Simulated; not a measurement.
# Hf2S: which structure is lowest, part 2 of 4

Aim: relax 2 candidate structures of Hf2S by the same steps and rank them by energy.

DFT PBE, scalar-relativistic, plane waves, PAW. The steps go on from the part before.

### 3 Relaxing cell and atoms (candidate A)

input.yaml: that of step 2 with these lines changed.

```diff
@@ -15,3 +15,3 @@
 kpoints:
-  mp_grid: { grid: [6, 6, 2] }
+  mp_grid: { grid: [12, 12, 4] }
 hamiltonian:
@@ -20,3 +20,2 @@
   occupations: { method: gaussian, width: 0.1 }
-  lower_state_search: "off"
 output:
@@ -25 +24,10 @@
   eigenvalues: true
+  write_density: true
+  write_potential: true
+  elf: true
+  volumetric_format: npy
+relax:
+  adjacent_minimum: "off"
+  f_tol: 0.01
+  max_steps: 80
+  cell: { stress_tol: 0.05 }
```

On the command line:

```
dft run input.yaml --threads 1 --pin off --max-ram 2560MiB --backend cpu --events-out ev --progress --plain --runs-dir out
```

The program printed:

```text
Warning: RAYON_NUM_THREADS=1 ignored (pool sized by the plan → 1); use --threads N
Engine: dft, x86_64-unknown-linux-gnu
Pseudopotentials: kind: paw
Pseudopotential: Hf, paw, valence charge 26, recommended cutoff 420 eV (normal), Hf.paw
Pseudopotential: S, paw, valence charge 6, recommended cutoff 420 eV (normal), S.paw
Functional definition: PBE
  parameter kappa = 0.804
  parameter beta = 0.06672455060314922
  exchange = pbe_x(kappa = kappa, mu = beta*pi^2/3)
  correlation = pbe_c(beta = beta)
Crystal: 6 atoms, lattice volume = 115.537 Å³
Basis set: ecut = 420 eV, 2271 PW (Γ), exchange–correlation on 48×48×160 points (8 copies of the dense FFT grid, shifted against one another)
Bands: 70, of which v1, the nominal top of the filled ones, is band 58 counted from 1 (57 counted from 0)
Symmetry: 24 space group operations
Space group: P63/mmc (ITA 194), of the structure as read, at distance tolerance 4.9e-5 Å
k-points: 57 of 576
Non-local potential: Hf, projectors of the file, l = 0: 3, l = 1: 2, l = 2: 2, l = 3: 3
Non-local potential: S, projectors of the file, l = 0: 2, l = 1: 2, l = 2: 2
PAW form: soft (Blöchl's): semilocal exchange-correlation on the pseudo side does not see the compensation charge
PAW one-centre angular grid: Hf, 590 points (default); XC on 64 Gauss nodes
PAW one-centre angular grid: S, 110 points (default); XC on 64 Gauss nodes
Initial density: superposition of atomic densities (neutral atoms: chi_scale 0, normalization atom), corrected by the library's trained network
Initial wavefunctions: pseudopotential atomic-orbital guess
Functional: x = pbe(κ = 0.804, μ = 0.2195149727645171), c = pbe(β = 0.06672455060314922)
SCF iter   1: F=—  HF=-64695.716832 eV  |F-HF|=—  |Δ(HF+E_count)|=         —  Δρ=4.99e-3  dr2=4.09e-2  ethr=1.77e-3  ⟨swp⟩=5.1  Hψ=12849  notcnv=0  defer=14
preconditioner: auto → Kerker (q_TF=auto, 2.730 Å⁻¹)  [metal: Δε(μ)=0.008 eV  Ē_g=17.102 eV  σ=0.100 eV  W_gap=0.05  n_scr=52 (ndim 8)  ℏωp=35.9 eV  f_vac=0.000  D(μ)=2.92/eV (n_scr^D=6)]
SCF iter   2: F=—  HF=-64695.714113 eV  |F-HF|=—  |Δ(HF+E_count)|=   2.72e-3  Δρ=3.23e-3  dr2=2.09e-2  ethr=3.52e-5  ⟨swp⟩=2.0  Hψ=4892  notcnv=0  defer=18
SCF iter   3: F=—  HF=-64695.711023 eV  |F-HF|=—  |Δ(HF+E_count)|=   3.09e-3  Δρ=7.40e-4  dr2=1.90e-3  ethr=1.80e-5  ⟨swp⟩=2.0  Hψ=6100  notcnv=0  defer=18
SCF iter   4: F=—  HF=-64695.710495 eV  |F-HF|=—  |Δ(HF+E_count)|=   5.28e-4  Δρ=5.05e-4  dr2=5.56e-4  ethr=1.64e-6  ⟨swp⟩=2.0  Hψ=5981  notcnv=0  defer=18
SCF iter   5: F=—  HF=-64695.710430 eV  |F-HF|=—  |Δ(HF+E_count)|=   6.51e-5  Δρ=2.14e-4  dr2=5.85e-5  ethr=4.80e-7  ⟨swp⟩=2.0  Hψ=5986  notcnv=0  defer=18
SCF iter   6: F=—  HF=-64695.710490 eV  |F-HF|=—  |Δ(HF+E_count)|=   5.98e-5  Δρ=5.74e-5  dr2=5.44e-6  ethr=5.04e-8  ⟨swp⟩=2.0  Hψ=5792  notcnv=0  defer=18
SCF iter   7: F=—  HF=-64695.710490 eV  |F-HF|=—  |Δ(HF+E_count)|=   5.07e-7  Δρ=1.20e-5  dr2=2.06e-7  ethr=4.69e-9  ⟨swp⟩=2.0  Hψ=6112  notcnv=0  defer=18
SCF iter   8: F=-64695.710490 eV  HF=-64695.710490 eV  |F-HF|=9.01e-9  |Δ(HF+E_count)|=   2.30e-8  Δρ=3.59e-6  dr2=1.40e-8  ethr=8.62e-11  ⟨swp⟩=13.1  Hψ=31010  notcnv=0
SCF 1 converged in 8 iterations: F = -64695.710490 eV  dr2 = 1.40e-8
relax step   1: F+E_penalty+E_count = -64695.71049012 eV  Δ(F+E_penalty+E_count) = +0.000e0 eV  max|allowed force component| = 8.634e-2 eV/Å  Δτ_max = 0.0000 Å  P = +2.187 GPa  Ω = 115.537 Å³  (8 SCF iters, dr2 threshold 1.00e-7 eV, accepted)
Crystal: 6 atoms, lattice volume = 124.957 Å³
Basis set: ecut = 420 eV, 2453 PW (Γ), exchange–correlation on 48×48×160 points (8 copies of the dense FFT grid, shifted against one another)
Initial density: handed on by an earlier stage of this run
Initial wavefunctions: those handed on with the density
iter 1 solved again at ethr=1.08e-3 eV; its pass at ethr=3.10e-3 eV (dr2=1.25e0 eV) is discarded
SCF iter   1: F=—  HF=-64695.629559 eV  |F-HF|=—  |Δ(HF+E_count)|=         —  Δρ=1.43e-2  dr2=1.27e0  ethr=1.08e-3  ⟨swp⟩=1.4  Hψ=19112  notcnv=0
preconditioner: auto → Kerker (q_TF=auto, 2.695 Å⁻¹)  [metal: Δε(μ)=0.040 eV  Ē_g=17.092 eV  σ=0.100 eV  W_gap=0.22  n_scr=52 (ndim 8)  ℏωp=34.5 eV  f_vac=0.000  D(μ)=2.61/eV (n_scr^D=6)]
SCF iter   2: F=—  HF=-64695.500637 eV  |F-HF|=—  |Δ(HF+E_count)|=   1.29e-1  Δρ=9.18e-3  dr2=6.15e-1  ethr=1.08e-3  ⟨swp⟩=2.0  Hψ=4661  notcnv=0
SCF iter   3: F=—  HF=-64695.403108 eV  |F-HF|=—  |Δ(HF+E_count)|=   9.75e-2  Δρ=3.50e-3  dr2=3.05e-2  ethr=5.30e-4  ⟨swp⟩=3.1  Hψ=7637  notcnv=0  defer=1
SCF iter   4: F=—  HF=-64695.371868 eV  |F-HF|=—  |Δ(HF+E_count)|=   3.12e-2  Δρ=2.25e-3  dr2=1.03e-2  ethr=2.63e-5  ⟨swp⟩=2.0  Hψ=7301  notcnv=0  defer=5
SCF iter   5: F=—  HF=-64695.371249 eV  |F-HF|=—  |Δ(HF+E_count)|=   6.19e-4  Δρ=1.02e-3  dr2=1.07e-3  ethr=8.90e-6  ⟨swp⟩=2.0  Hψ=7016  notcnv=0  defer=5
SCF iter   6: F=—  HF=-64695.369378 eV  |F-HF|=—  |Δ(HF+E_count)|=   1.87e-3  Δρ=2.62e-4  dr2=9.89e-5  ethr=9.21e-7  ⟨swp⟩=2.0  Hψ=7010  notcnv=0  defer=5
SCF iter   7: F=—  HF=-64695.369310 eV  |F-HF|=—  |Δ(HF+E_count)|=   6.81e-5  Δρ=1.00e-4  dr2=1.19e-5  ethr=8.53e-8  ⟨swp⟩=2.0  Hψ=5973  notcnv=0  defer=5
SCF iter   8: F=—  HF=-64695.369308 eV  |F-HF|=—  |Δ(HF+E_count)|=   1.41e-6  Δρ=1.59e-5  dr2=3.67e-7  ethr=5.17e-10  ⟨swp⟩=13.2  Hψ=36938  notcnv=0
SCF iter   9: F=-64695.369308 eV  HF=-64695.369308 eV  |F-HF|=2.89e-8  |Δ(HF+E_count)|=   2.01e-7  Δρ=8.01e-6  dr2=6.40e-8  ethr=3.17e-10  ⟨swp⟩=10.1  Hψ=35132  notcnv=0
SCF 2 converged in 9 iterations: F = -64695.369308 eV  dr2 = 6.40e-8
relax step   2: F+E_penalty+E_count = -64695.36930810 eV  Δ(F+E_penalty+E_count) = +3.412e-1 eV  max|allowed force component| = 8.867e-1 eV/Å  Δτ_max = 0.0867 Å  P = -7.078 GPa  Ω = 124.957 Å³  energy of the carried Pulay correction = -2.141e-3 eV  (9 SCF iters, dr2 threshold 6.00e-7 eV, rejected (line search))
Crystal: 6 atoms, lattice volume = 117.324 Å³
Basis set: ecut = 420 eV, 2331 PW (Γ), exchange–correlation on 48×48×160 points (8 copies of the dense FFT grid, shifted against one another)
iter 1 solved again at ethr=5.75e-4 eV; its pass at ethr=3.10e-3 eV (dr2=6.68e-1 eV) is discarded
SCF iter   1: F=—  HF=-64695.871005 eV  |F-HF|=—  |Δ(HF+E_count)|=         —  Δρ=1.15e-2  dr2=6.74e-1  ethr=5.75e-4  ⟨swp⟩=1.4  Hψ=17887  notcnv=0
preconditioner: auto → Kerker (q_TF=auto, 2.723 Å⁻¹)  [metal: Δε(μ)=0.005 eV  Ē_g=17.084 eV  σ=0.100 eV  W_gap=0.03  n_scr=52 (ndim 8)  ℏωp=35.6 eV  f_vac=0.000  D(μ)=2.73/eV (n_scr^D=6)]
SCF iter   2: F=—  HF=-64695.799407 eV  |F-HF|=—  |Δ(HF+E_count)|=   7.16e-2  Δρ=7.35e-3  dr2=3.39e-1  ethr=5.75e-4  ⟨swp⟩=2.0  Hψ=4651  notcnv=0
SCF iter   3: F=—  HF=-64695.724643 eV  |F-HF|=—  |Δ(HF+E_count)|=   7.48e-2  Δρ=1.88e-3  dr2=9.59e-3  ethr=2.92e-4  ⟨swp⟩=2.5  Hψ=5479  notcnv=0  defer=2
SCF iter   4: F=—  HF=-64695.722832 eV  |F-HF|=—  |Δ(HF+E_count)|=   1.81e-3  Δρ=5.56e-4  dr2=5.37e-4  ethr=8.27e-6  ⟨swp⟩=2.9  Hψ=7122  notcnv=0  defer=5
SCF iter   5: F=—  HF=-64695.722905 eV  |F-HF|=—  |Δ(HF+E_count)|=   7.33e-5  Δρ=4.67e-4  dr2=2.30e-4  ethr=4.63e-7  ⟨swp⟩=2.1  Hψ=7008  notcnv=0  defer=5
SCF iter   6: F=—  HF=-64695.722543 eV  |F-HF|=—  |Δ(HF+E_count)|=   3.62e-4  Δρ=1.42e-4  dr2=2.20e-5  ethr=1.99e-7  ⟨swp⟩=2.0  Hψ=6998  notcnv=0  defer=5
SCF iter   7: F=—  HF=-64695.722564 eV  |F-HF|=—  |Δ(HF+E_count)|=   2.10e-5  Δρ=4.44e-5  dr2=2.41e-6  ethr=1.90e-8  ⟨swp⟩=2.0  Hψ=6994  notcnv=0  defer=5
SCF iter   8: F=—  HF=-64695.722559 eV  |F-HF|=—  |Δ(HF+E_count)|=   4.92e-6  Δρ=9.76e-6  dr2=1.39e-7  ethr=2.08e-9  ⟨swp⟩=2.0  Hψ=6082  notcnv=0  defer=5
SCF iter   9: F=—  HF=-64695.722559 eV  |F-HF|=—  |Δ(HF+E_count)|=   6.24e-8  Δρ=3.68e-6  dr2=1.83e-8  ethr=1.20e-10  ⟨swp⟩=2.0  Hψ=6998  notcnv=0  defer=5
SCF iter  10: F=—  HF=-64695.722559 eV  |F-HF|=—  |Δ(HF+E_count)|=   5.71e-9  Δρ=1.26e-6  dr2=1.74e-9  ethr=1.58e-11  ⟨swp⟩=2.0  Hψ=6082  notcnv=0  defer=5
SCF iter  11: F=—  HF=-64695.722559 eV  |F-HF|=—  |Δ(HF+E_count)|=  1.60e-10  Δρ=3.56e-7  dr2=1.50e-10  ethr=1.50e-12  ⟨swp⟩=2.0  Hψ=6735  notcnv=0  defer=5
SCF iter  12: F=-64695.722559 eV  HF=-64695.722559 eV  |F-HF|=0.00e0  |Δ(HF+E_count)|=  7.28e-11  Δρ=1.23e-7  dr2=2.64e-11  ethr=1.00e-12  ⟨swp⟩=10.3  Hψ=21948  notcnv=0
SCF 3 converged in 12 iterations: F = -64695.722559 eV  dr2 = 2.64e-11
relax step   3: F+E_penalty+E_count = -64695.72255921 eV  Δ(F+E_penalty+E_count) = -1.207e-2 eV  max|allowed force component| = 9.295e-2 eV/Å  Δτ_max = 0.0124 Å  P = +0.010 GPa  Ω = 117.324 Å³  energy of the carried Pulay correction = -4.194e-4 eV  (12 SCF iters, accepted)
[... 11 lines left out ...]
relax step   4: F+E_penalty+E_count = -64695.72352389 eV  Δ(F+E_penalty+E_count) = -9.647e-4 eV  max|allowed force component| = 3.743e-2 eV/Å  Δτ_max = 0.0039 Å  P = +0.111 GPa  Ω = 117.265 Å³  energy of the carried Pulay correction = -4.056e-4 eV  (6 SCF iters, dr2 threshold 5.40e-7 eV, accepted)
[... 9 lines left out ...]
relax step   5: F+E_penalty+E_count = -64695.72384248 eV  Δ(F+E_penalty+E_count) = -3.186e-4 eV  max|allowed force component| = 1.740e-2 eV/Å  Δτ_max = 0.0019 Å  P = +0.011 GPa  Ω = 117.340 Å³  energy of the carried Pulay correction = -4.230e-4 eV  (5 SCF iters, dr2 threshold 2.00e-7 eV, accepted)
[... 10 lines left out ...]
relax step   6: F+E_penalty+E_count = -64695.72392585 eV  Δ(F+E_penalty+E_count) = -8.337e-5 eV  max|allowed force component| = 9.586e-4 eV/Å  Δτ_max = 0.0015 Å  P = -0.008 GPa  Ω = 117.346 Å³  energy of the carried Pulay correction = -4.244e-4 eV  (6 SCF iters, dr2 threshold 1.95e-8 eV, accepted)
Initial wavefunctions: pseudopotential atomic-orbital guess (no wavefunctions were taken with the density)
iter 1 solved again at ethr=6.83e-8 eV; its pass at ethr=3.10e-3 eV (dr2=7.92e-5 eV) is discarded
SCF iter   1: F=—  HF=-64695.724330 eV  |F-HF|=—  |Δ(HF+E_count)|=         —  Δρ=1.89e-5  dr2=6.02e-8  ethr=6.83e-8  ⟨swp⟩=3.5  Hψ=23558  notcnv=0
SCF iter   2: F=—  HF=-64695.724350 eV  |F-HF|=—  |Δ(HF+E_count)|=   2.01e-5  Δρ=1.32e-5  dr2=9.95e-8  ethr=5.19e-11  ⟨swp⟩=3.2  Hψ=9893  notcnv=0
SCF iter   3: F=—  HF=-64695.724350 eV  |F-HF|=—  |Δ(HF+E_count)|=   1.38e-8  Δρ=7.55e-6  dr2=2.55e-8  ethr=5.19e-11  ⟨swp⟩=2.0  Hψ=7071  notcnv=0
SCF iter   4: F=—  HF=-64695.724350 eV  |F-HF|=—  |Δ(HF+E_count)|=   9.60e-9  Δρ=9.25e-7  dr2=9.53e-10  ethr=2.20e-11  ⟨swp⟩=3.0  Hψ=7299  notcnv=0
SCF iter   5: F=—  HF=-64695.724350 eV  |F-HF|=—  |Δ(HF+E_count)|=  2.47e-10  Δρ=2.72e-7  dr2=1.41e-10  ethr=1.00e-12  ⟨swp⟩=2.0  Hψ=7299  notcnv=0
SCF iter   6: F=-64695.724350 eV  HF=-64695.724350 eV  |F-HF|=7.28e-12  |Δ(HF+E_count)|=  3.64e-11  Δρ=9.03e-8  dr2=2.45e-11  ethr=1.00e-12  ⟨swp⟩=6.1  Hψ=19610  notcnv=0
SCF 7 converged in 6 iterations: F = -64695.724350 eV  dr2 = 2.45e-11
relax step   7: F+E_penalty+E_count = -64695.72435023 eV  Δ(F+E_penalty+E_count) = -4.244e-4 eV  max|allowed force component| = 8.408e-4 eV/Å  Δτ_max = 0.0000 Å  P = -0.008 GPa  Ω = 117.346 Å³  stress off target by 1.25e-2 GPa  SCF on the basis re-selected at this cell (its energy is not comparable with the rows above)  (6 SCF iters)
basis re-selected at this cell: Δ(F+E_penalty+E_count) = -4.244e-4 eV, ΔP = -0.001 GPa vs the last step (what re-selecting the basis moved, of the pressure what is left beyond the Pulay correction that the steps carried, after the strain that the cell walked since its last selection, with what the two solves' SCF thresholds leave and, on support functions, any second-order correction that the steps lacked; it is no measure of the basis error at this ecutwfc). This SCF's stress stands 1.25e-2 GPa from its target on what of the cell is left free (relax.cell.stress_tol is 5.00e-2 GPa) and its largest allowed force component is 8.41e-4 eV/Å (relax.f_tol is 1.00e-2 eV/Å): within both
SCF converged after 6 iterations
Free energy (F): -64695.724350 eV
Harris-Foulkes:  -64695.724350 eV  (|F-HF|=7.28e-12)
Internal energy: -64695.708839 eV  (E = F + TS)
E sigma→0 (E₀):  -64695.716595 eV
Entropy (-TS):   -0.015511 eV (-2.585 meV/atom)
Fermi energy:    18.203775 eV
--- Per-component energies (eV) ---
  E_band       = 38.582028
  E_kinetic    = 1909.221278
  E_local      = -22393.776771  (includes V_loc(G=0)·N_el)
  E_nonlocal   = -4921.942218
  E_hartree    = 10500.777771
  E_xc         = -1395.951889
  E_vxc        = -1242.025087  (∫ρ·V_xc dr)
  E_paw        = -28909.172617  (= ΣΔE_a)
  E_vpaw       = 5685.549468  (= ΣTr[D̂ρ^β])
  E_aug_tail   = -0.000002  (compensation charges beyond the density's cutoff)
  E_ewald      = -19484.864392
  E_smearing   = -0.015511  (= −TS)
  E_closure    = 0.000000  (closes the sum)
  Σ components = -64695.724350   (vs F -64695.724350, Δ=0.00e0)
--- Forces (eV/Å), atoms counted from 1 ---
  atom   1  Hf    -0.00000000    -0.00000000     0.00084080
  atom   2  Hf     0.00000000     0.00000000     0.00084080
  atom   3  Hf    -0.00000000    -0.00000000    -0.00084080
  atom   4  Hf     0.00000000     0.00000000    -0.00084080
  atom   5  S     -0.00000000    -0.00000000     0.00000000
  atom   6  S     -0.00000000    -0.00000000    -0.00000000
  max |Σ_I F_I| component: 6.01e-17 eV/Å
--- Stress (GPa, compression-positive) ---
       -0.012509       0.000000       0.000000
        0.000000      -0.012509      -0.000000
        0.000000      -0.000000       0.000033
  P = ⅓ Tr σ = -0.0083 GPa (-0.083 kbar)
--- Band table (eV; the first three rows and the last of 57) ---
  k-point 0: bands = ["-44.1151", "-44.1123", "-44.0726", "-44.0699", "-13.1272", "-13.0176", "-12.7025", "-12.6305", "-12.6305", "-12.6218", "-12.6218", "-12.5831", "-12.5377", "-12.5377", "-12.5288", "-12.5288", "2.7766", "2.8872", "5.9147", "5.9158", "5.9158", "5.9250", "5.9269", "5.9269", "5.9272", "5.9272", "5.9323", "5.9323", "5.9376", "5.9400", "5.9491", "5.9547", "5.9580", "5.9580", "5.9580", "5.9585", "5.9585", "5.9619", "5.9638", "5.9638", "5.9706", "5.9706", "5.9954", "5.9955", "5.9989", "5.9990", "10.3303", "11.2474", "13.5820", "14.7141", "14.7141", "14.8919", "14.8919", "15.1656", "16.5270", "18.0198", "18.1332", "18.6268", "18.6268", "18.7136", "18.7136", "18.9848", "18.9848", "20.0505", "20.0505", "20.6667", "20.9195", "20.9195", "21.2328", "21.3270"]
  k-point 1: bands = ["-44.1147", "-44.1128", "-44.0722", "-44.0703", "-13.1144", "-13.0383", "-12.6804", "-12.6293", "-12.6293", "-12.6232", "-12.6232", "-12.5974", "-12.5363", "-12.5363", "-12.5300", "-12.5300", "2.7924", "2.8706", "5.9156", "5.9170", "5.9170", "5.9226", "5.9243", "5.9243", "5.9285", "5.9285", "5.9316", "5.9316", "5.9384", "5.9412", "5.9481", "5.9530", "5.9592", "5.9592", "5.9596", "5.9596", "5.9598", "5.9623", "5.9637", "5.9637", "5.9692", "5.9692", "5.9954", "5.9955", "5.9989", "5.9989", "10.4341", "11.0649", "13.8404", "14.7385", "14.7385", "14.8642", "14.8642", "14.9311", "16.6579", "17.4644", "18.5656", "18.5656", "18.6547", "18.6547", "18.7857", "19.2330", "19.2330", "20.1166", "20.1166", "20.2262", "20.6039", "20.6039", "21.1277", "21.1277"]
  k-point 2: bands = ["-44.1138", "-44.1138", "-44.0712", "-44.0712", "-13.0799", "-13.0799", "-12.6353", "-12.6353", "-12.6264", "-12.6264", "-12.6264", "-12.6264", "-12.5331", "-12.5331", "-12.5331", "-12.5331", "2.8312", "2.8312", "5.9185", "5.9185", "5.9203", "5.9203", "5.9203", "5.9203", "5.9300", "5.9300", "5.9300", "5.9300", "5.9405", "5.9405", "5.9496", "5.9496", "5.9604", "5.9604", "5.9604", "5.9604", "5.9619", "5.9619", "5.9658", "5.9658", "5.9658", "5.9658", "5.9954", "5.9954", "5.9989", "5.9989", "10.7149", "10.7149", "14.3963", "14.3963", "14.7997", "14.7997", "14.7997", "14.7997", "16.9866", "16.9866", "18.5680", "18.5680", "18.5680", "18.5680", "19.5292", "19.5292", "19.7357", "19.7357", "19.7357", "19.7357", "20.7333", "20.7333", "20.7333", "20.7333"]
  k-point 56: bands = ["-44.0753", "-44.0753", "-44.0727", "-44.0727", "-12.9669", "-12.9669", "-12.9315", "-12.9315", "-12.9099", "-12.9099", "-12.7324", "-12.7324", "-12.6666", "-12.6666", "-12.6249", "-12.6249", "4.0167", "4.0167", "5.9266", "5.9266", "5.9343", "5.9343", "5.9364", "5.9364", "5.9365", "5.9365", "5.9427", "5.9427", "5.9451", "5.9451", "5.9503", "5.9503", "5.9522", "5.9522", "5.9565", "5.9565", "5.9633", "5.9633", "5.9659", "5.9659", "5.9843", "5.9843", "5.9844", "5.9844", "6.0104", "6.0104", "11.7474", "11.7474", "11.9029", "11.9029", "12.5964", "12.5964", "16.4923", "16.4923", "16.9048", "16.9048", "17.3596", "17.3596", "18.3555", "18.3555", "20.3123", "20.3123", "20.8727", "20.8727", "21.3841", "21.3841", "22.0374", "22.0374", "22.2396", "22.2396"]
--- Relaxed structure (6 steps of the walk, 5 accepted, 1 SCFs on fresh bases) ---
  F+E_penalty+E_count = -64695.72435023 eV   max|allowed force component| = 8.408e-4 eV/Å   (the final SCF, on the basis selected at the relaxed cell)
  cell:  # Å, volume = 117.3455 Å³
    - [3.3879991266172924, -5.775619779547347e-33, 0.0]
    - [-1.6939995633086462, 2.934093311650066, 0.0]
    - [0.0, 0.0, 11.804544986124478]
  atoms:
    - { symbol: Hf, position: [0.6666666666666666, 0.33333333333333337, 0.8993776721362214] }
    - { symbol: Hf, position: [0.33333333333333337, 0.6666666666666667, 0.39937767213622116] }
    - { symbol: Hf, position: [0.6666666666666666, 0.33333333333333337, 0.600622327863779] }
    - { symbol: Hf, position: [0.33333333333333337, 0.6666666666666667, 0.10062232786377891] }
    - { symbol: S, position: [2.491753579953728e-33, 5.904141491146492e-35, 0.75] }
    - { symbol: S, position: [8.112951203893284e-34, -8.856212236719736e-34, 0.25000000000000006] }
```

Wall time 3.3 min (1 thread of Intel Xeon Platinum 8375C at 2.90GHz (Ice Lake), shared host); peak memory 0.68 GiB.

Step by step:

```csv
step,energy from step 1 (eV/cell),largest force component (eV/Å),pressure (GPa),volume (Å³)
1,0.0000,0.0863,2.19,115.54
2,0.3412,0.8867,-7.08,124.96
3,-0.0121,0.0930,0.01,117.32
4,-0.0130,0.0374,0.11,117.27
5,-0.0134,0.0174,0.01,117.34
6,-0.0134,0.0010,-0.01,117.35
7,-0.0139,0.0008,-0.01,117.35
```

Step 1 is the start. Step 7 repeats the geometry before it on a plane-wave basis chosen anew for that cell, so its energy need not be comparable with the rows above. Step 2 was tried and not accepted.

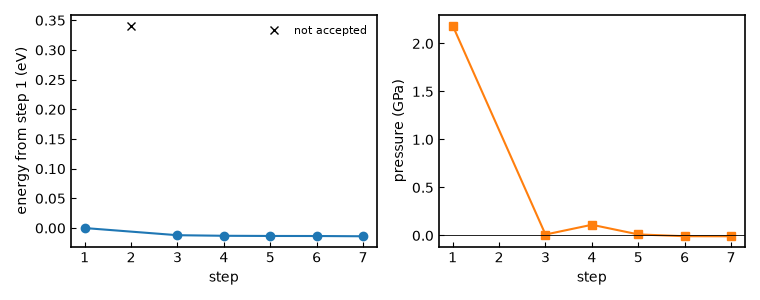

Energy and pressure along the relaxation.

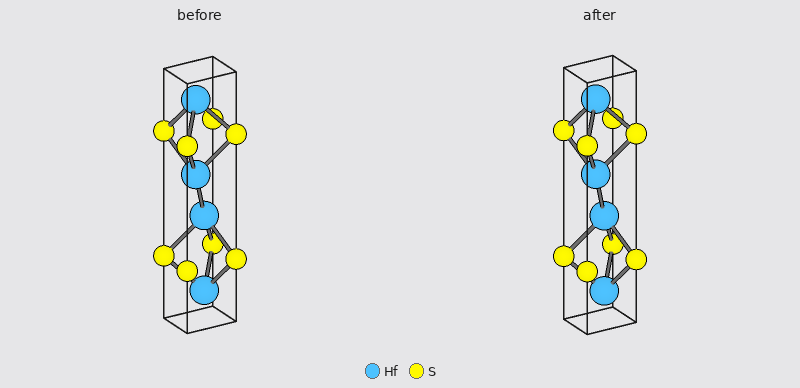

Before and after, at one scale.

|  | before | after | change |
| --- | --- | --- | --- |
| a (Å) | 3.374 | 3.388 | +0.4 % |
| b (Å) | 3.374 | 3.388 | +0.4 % |
| c (Å) | 11.717 | 11.805 | +0.7 % |
| volume (Å³/atom) | 19.26 | 19.56 | +1.6 % |
| shortest distance (Å) | 2.622 | 2.634 | +0.4 % |
| space group (0.01 Å) | P6_3/mmc | P6_3/mmc | same |

Forces and stress were held to the start's 24 operations: a distortion of lower symmetry was not tested.

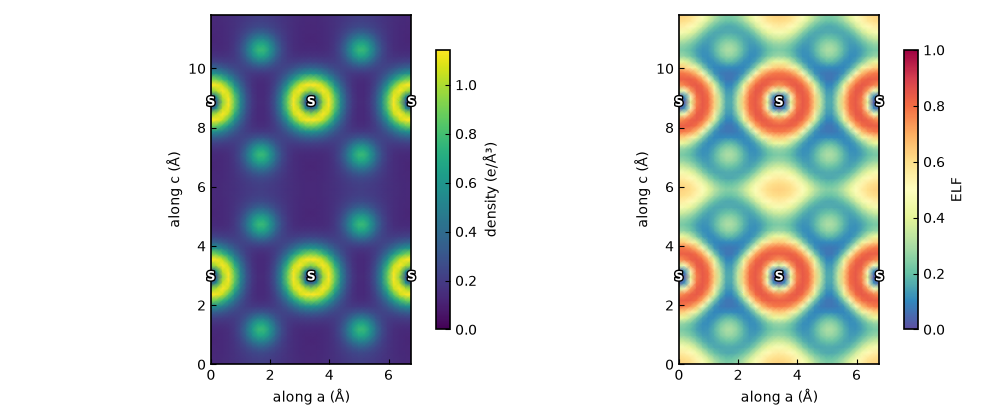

Density (left) and ELF (right) in a lattice plane of the grid's cell (edges 3.39 and 11.80 Å, at 0.000 of the third edge), which holds S. Only atoms in the plane are labelled. Both are smooth fields of the valence electrons: close to the nuclei they are not physical.

The highest ELF values outside the cores: 0.87 beside S, off the lines to its neighbours, 0.9 Å from S; 0.87 in the shell around S, 0.9 Å from S; 0.85 between the atoms, 1.9 Å from Hf.

[end of part 2 of 4]
